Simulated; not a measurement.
# BN: 6 runs along one coordinate

System: BN (P6₃/mmc, 4 atoms in the cell).
Method: DFT, PBEsol, all-electron PAW with datasets made for the crystal, scalar-relativistic, no spin polarisation.

The 6 runs differ only in the geometry, by a strain of the cell at fixed fractional positions. Against run 4, the strain is εzz = η. The structure derives from an entry of the Crystallography Open Database.

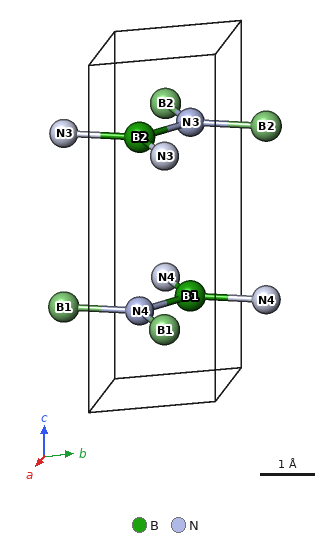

Figure 1. The structure of run 4 (ball-and-stick view of the cell of the calculation, seen slightly off an axis; neighbours outside the cell are drawn fainter; atoms are numbered from 1 in the order of the input).

## Input of run 4
```yaml
crystal:
  lattice:
    - [2.5039917043, 0.0, 0.0]
    - [-1.2519958522, 2.1685204268, 0.0]
    - [0.0, 0.0, 6.727812]
  atoms:
    - { symbol: B, position: [0.3333333333, 0.6666666667, 0.25] }
    - { symbol: B, position: [0.6666666667, 0.3333333333, 0.75] }
    - { symbol: "N", position: [0.3333333333, 0.6666666667, 0.75] }
    - { symbol: "N", position: [0.6666666667, 0.3333333333, 0.25] }
kpoints:
  mp_grid: { grid: [11, 11, 4] }
scf:
  occupations: { method: fermi_dirac, width: 0.02 }
hamiltonian:
  xc: pbesol
  pseudopotentials: { kind: all_electron, datasets: crystal }
output:
  forces: true
  stress: true
  eigenvalues: true
  efg: { contact_densities: true }
```

Command:
```bash
dft run input.yaml --threads 1 --pin off --max-ram 6144MiB --backend cpu --events-out ev --progress --plain --runs-dir out
```

Lattice vectors (Å) and fractional positions of run 4:
```
   2.503992    0.000000    0.000000
  -1.251996    2.168520    0.000000
   0.000000    0.000000    6.727812
B   0.333333  0.666667  0.250000
B   0.666667  0.333333  0.750000
N   0.333333  0.666667  0.750000
N   0.666667  0.333333  0.250000
```

Run 3 differs from it as follows:
```diff
-    - [0.0, 0.0, 6.727812]
+    - [0.0, 0.0, 6.594588]
```

## Results, with one run withheld

```csv
run,strain parameter η (%),"free energy per atom, from the lowest run given (meV)",pressure (GPa),gap on the mesh (eV)
1,−3.9604,3.07,0.74,4.19
2,−2.9703,2.21,0.62,4.21
3,−1.9802,?,?,?
4,0.0000,0.54,0.33,4.25
5,0.9901,0.22,0.26,4.27
6,1.9802,0.00,0.19,4.29
```

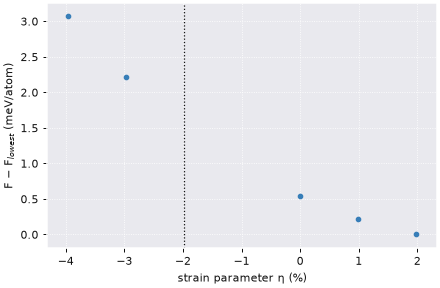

Figure 2. Free energy per atom of the runs given; the dotted line marks run 3.

Fit the runs given and predict run 3.

A cubic polynomial in the coordinate, fitted to the 5 runs given, misses them by under 0.01 meV per atom. With x = η + 0.7921, it reads F = 0.86806 − 0.46488 x + 0.06301 x² − 0.0030222 x³ (meV per atom). At run 3 it gives 1.51 meV per atom, and the run itself gives 1.51. The fit has no minimum inside this range. The gap on the mesh goes, without turning, from 4.19 eV in run 1 to 4.29 eV in run 6; run 3 has 4.22 eV. These are gaps of this functional on this mesh, which can miss the band edges; they aren't the measured gap.

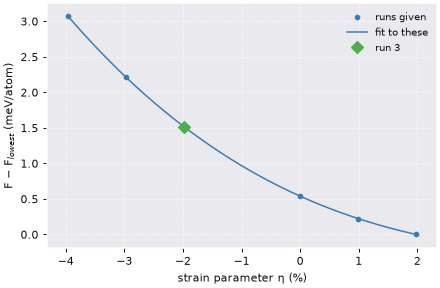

Figure 3. The fit and the withheld run.

## Output, shortened to warnings, some set-up lines, iterations and results (run 3)
```
Basis set: ecut = 580 eV, 1117 PW (Γ), exchange–correlation on 40×40×108 points (8 copies of the dense FFT grid, shifted against one another)
Symmetry: 24 space group operations
k-points: 48 of 484
Initial density: superposition of atomic densities (neutral atoms: chi_scale 0, normalization atom)
[...]
SCF iter   1: F=—  HF=-4323.376498 eV  |F-HF|=—  |Δ(HF+E_count)|=         —  Δρ=1.70e-1  dr2=9.80e0  ethr=6.09e-2  ⟨swp⟩=2.0  Hψ=3551  notcnv=0
SCF iter   2: F=—  HF=-4320.652097 eV  |F-HF|=—  |Δ(HF+E_count)|=    2.72e0  Δρ=7.26e-2  dr2=1.04e0  ethr=6.09e-2  ⟨swp⟩=3.2  Hψ=1601  notcnv=0  defer=3
SCF iter   3: F=—  HF=-4320.400203 eV  |F-HF|=—  |Δ(HF+E_count)|=   2.52e-1  Δρ=2.21e-2  dr2=1.20e-1  ethr=6.50e-3  ⟨swp⟩=3.2  Hψ=1512  notcnv=0  defer=5
SCF iter   4: F=—  HF=-4320.398395 eV  |F-HF|=—  |Δ(HF+E_count)|=   1.81e-3  Δρ=3.77e-3  dr2=3.36e-3  ethr=2.41e-5  ⟨swp⟩=3.8  Hψ=3147  notcnv=0  defer=45
SCF iter   5: F=—  HF=-4320.399336 eV  |F-HF|=—  |Δ(HF+E_count)|=   9.42e-4  Δρ=1.08e-3  dr2=2.14e-4  ethr=2.10e-5  ⟨swp⟩=3.0  Hψ=1212  notcnv=0  defer=27
SCF iter   6: F=—  HF=-4320.399613 eV  |F-HF|=—  |Δ(HF+E_count)|=   2.76e-4  Δρ=1.67e-4  dr2=4.05e-6  ethr=1.34e-6  ⟨swp⟩=3.4  Hψ=1722  notcnv=0  defer=10
SCF iter   7: F=—  HF=-4320.399628 eV  |F-HF|=—  |Δ(HF+E_count)|=   1.52e-5  Δρ=7.17e-5  dr2=1.51e-6  ethr=2.53e-8  ⟨swp⟩=3.1  Hψ=1385  notcnv=0  defer=6
SCF iter   8: F=-4320.399627 eV  HF=-4320.399627 eV  |F-HF|=3.58e-10  |Δ(HF+E_count)|=   6.35e-7  Δρ=3.10e-6  dr2=2.38e-9  ethr=9.41e-9  ⟨swp⟩=3.1  Hψ=1243  notcnv=0  defer=4
SCF 1 converged in 8 iterations: F = -4320.399622 eV  dr2 = 2.38e-9
  Residual-converged pass: ⟨swp⟩=4.2  Hψ=1655  notcnv=0  max |occ|·‖R‖ = 6.5e-6 eV (tolerance 6.7e-6 eV)  dr2=3.04e-9  dr2_onsite=2.29e-9  max |Δocc| = 0.0e0
SCF converged after 8 iterations
Free energy (F): -4320.399622 eV
Harris-Foulkes:  -4320.399622 eV  (|F-HF|=3.58e-10)
Internal energy: -4320.399622 eV  (E = F + TS)
E sigma→0 (E₀):  -4320.399622 eV
Past the cutoff: the bands carry plane waves up to 1.75 times it, of which those up to 1.5 times it add -0.000125 eV an atom, each by itself; the spheres take 0.000146 eV an atom off the energy for waves past 1.75 times it
By the cutoff:   a pressure is off by up to 0.007 GPa (1.2 times the spheres' own share and the shells' term, over an atom's volume, and 0.004 GPa: a bound that held against runs at twice the plane waves)
Past the cutoffs: a stress includes 0.0048 GPa for waves and charges beyond them, in addition to the slope of what the spheres take
In the spheres:  the bands' charges fall short by 7.3e-8 e at most (sound up to 1e-3), those of shells solved beside the bands by 1.0e-8 e (sound up to 5e-4)
Fermi energy:    7.064929 eV
--- Per-component energies (eV) ---
  E_band       = -35.025339
  E_kinetic    = 380.355882
  E_local      = -1182.406937  (includes V_loc(G=0)·N_el)
  E_nonlocal   = -8.003726
  E_hartree    = 445.515574
  E_xc         = -184.031686
  E_vxc        = -242.388246  (∫ρ·V_xc dr)
  E_paw        = -5238.645319  (= ΣΔE_a)
  E_vpaw       = -2079.571720  (= ΣTr[D̂ρ^β])
  E_ewald      = -739.143430
  E_smearing   = -0.000000  (= −TS)
  E_closure    = 2205.960019  (closes the sum)
  Σ components = -4320.399622   (vs F -4320.399622, Δ=0.00e0)
  The terms above E_closure are by the made datasets' own strengths, without shells solved beside the bands.
--- Forces (eV/Å), atoms counted from 1 ---
  atom   1  B      0.00000000    -0.00000000     0.00000000
  atom   2  B     -0.00000000     0.00000000     0.00000000
  atom   3  N      0.00000000    -0.00000000     0.00000000
  atom   4  N     -0.00000000     0.00000000     0.00000000
  max |Σ_I F_I| component: 1.48e-16 eV/Å
--- Stress (GPa, compression-positive) ---
        0.214514       0.000000       0.000000
       -0.000000       0.214514       0.000000
        0.000000       0.000000       1.099016
  P = ⅓ Tr σ = 0.5093 GPa (5.093 kbar)
  It holds what live shells' own plane waves past their cutoff add
--- PAW observables at the nuclei: V_zz in 10²¹ V/m², potentials from the cell's mean, atoms counted from 1 ---
  atom   1  B  V_zz =    +2.862543   η = 0.0000   by run symmetry: allowed
            electrostatic potential = -321.438538 V   contact ρ = 482.136061 e/Å³
  atom   2  B  V_zz =    +2.862543   η = 0.0000   by run symmetry: allowed
[...]
```

Run times: 6 timed runs behind this (inputs of 4 atoms) took 5.9 to 6.4 s of wall time each (median 6.3 s), on one thread of Intel Xeon Platinum 8488C (Sapphire Rapids). The hosts were shared with other jobs. The program was a development build.
